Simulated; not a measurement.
**Sm: density, localisation and related maps**

```
Sm
1.0
     3.64400    0.00000    0.00000
    -1.82200    3.15580    0.00000
     0.00000    0.00000    5.87600
Sm
2
Direct
  0.66667 0.33333 0.75000
  0.33333 0.66667 0.25000
```

Space group P6₃/mmc; the SCF solution may not be the lowest one; no Hubbard U on the f states.

Method: Kohn-Sham DFT of a periodic cell, PBEsol, spin-orbit coupling, built-in PAW.

In a PAW calculation such maps are meaningful between the atoms, not at the nuclei.

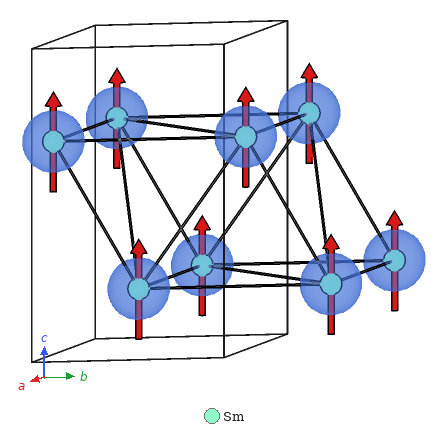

Figure 1. Isosurface of the size of the magnetisation density at 2 e/Å³ (blue), with the spin moments of the magnetic sites as arrows; seen slightly off an axis.

How are the spin moments arranged, and how large are they?

Answer. Spin moments: Sm 5.4 μB. All point the same way (ferromagnetic), along [0 0 1] of the cell.

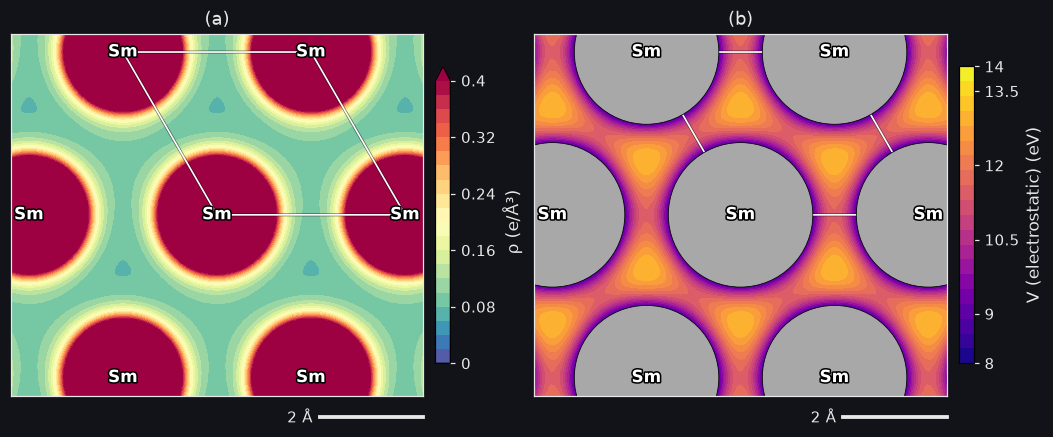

Figure 2. (a) valence pseudo-density; (b) electrostatic potential energy of an electron on the (001) plane of the calculation cell. Grey discs cover the atomic cores in the potential map.

Describe what can be read from this map.

Answer. The section cuts through Sm sites. Between the atoms the lowest density in this plane is 0.08 e/Å³. Outside the cores the potential energy rises away from the atoms and is highest about 2.1 Å from the nearest atoms; its zero is arbitrary.

Timing: the PBEsol band structure with spin-orbit coupling behind this (2 atoms in its input) took 12 min on 2 threads of Arm Neoverse V2, with a peak memory of 1.1 GiB. Command: `dft run input.yaml --threads 2 --pin off --max-ram 5632MiB --backend cpu --events-out ev --progress --plain --runs-dir out`. The host was shared, and the program was a development build.
